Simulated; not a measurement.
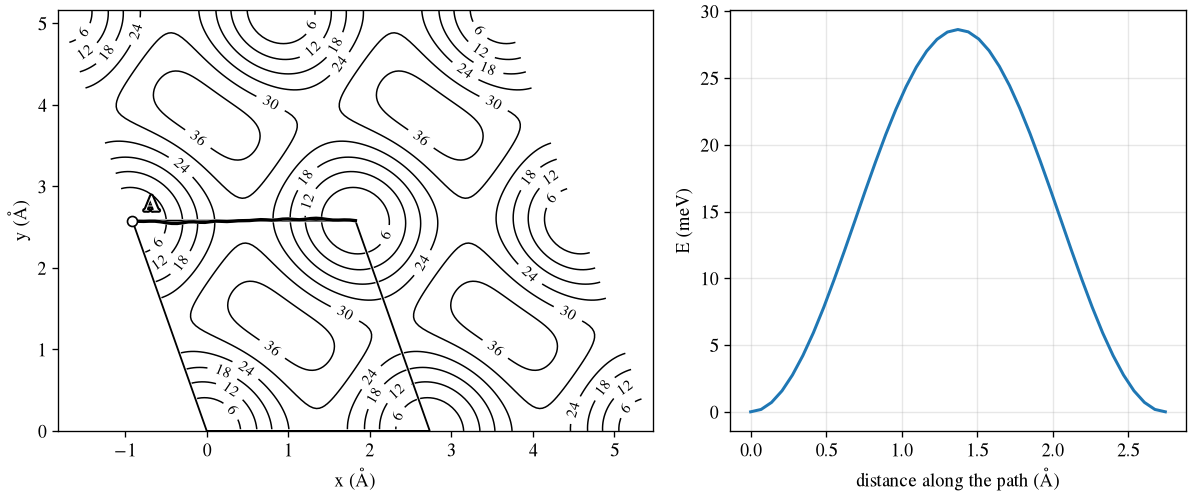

CO on a W(110) slab cut from the Im-3m phase, its upper half relaxed before the scan (12 atoms of substrate and one adsorbate in a 2 × 2 cell). CO (O end down) is moved over the surface cell at a fixed height above a rigid substrate; the origin of the map has the adsorbate above W9; the height is held at 3.30 Å. Places are given modulo a cell vector. The map is drawn in real space over the plane of the surface. Grid: 6 × 6 points; 13 points were computed and 23 follow by symmetry. Places are given in fractions of the 1 × 1 surface cell. All energies are given in meV relative to the lowest grid point. At a fixed height the lowest place need not be the adsorption site. The runs have no spin polarisation; a magnetic state may lie lower. These are results of DFT PBE+D3(BJ), scalar-relativistic, plane waves, PAW, not measurements. Settings: cutoff 420 eV, k-mesh 5×5×1, gaussian smearing 0.1 eV, no spin polarisation.

Drawn: contour lines labelled in meV, a line along the lowest path, the outline of one cell of the 2 × 2 shown, the energy along the path at the right, the start A. Between grid points the surface is interpolated.

### Describe the path and its barrier.

The easiest path leads from the well at the top site over a surface W atom, (0/6, 0/6) of the cell vectors to its copy one period on. Its highest point lies about 29 meV above the bottom of the first well on the interpolated surface, at a bridge site between two W atoms, (3/6, 0/6) of the cell vectors. This is the barrier on the constrained surface; relaxing the other coordinates would change it.

PAW datasets: the set soft_1.

Cost: the run behind this (14 atoms in its input) needed 2.4 min (wall time) on 4 threads of Intel Xeon 6975P-C (Granite Rapids). The command was `dft run input.yaml --threads 4 --pin off --max-ram 12288MiB --backend cpu --events-out ev --progress --plain --runs-dir out`. The host was shared with other jobs. The program was a development build.
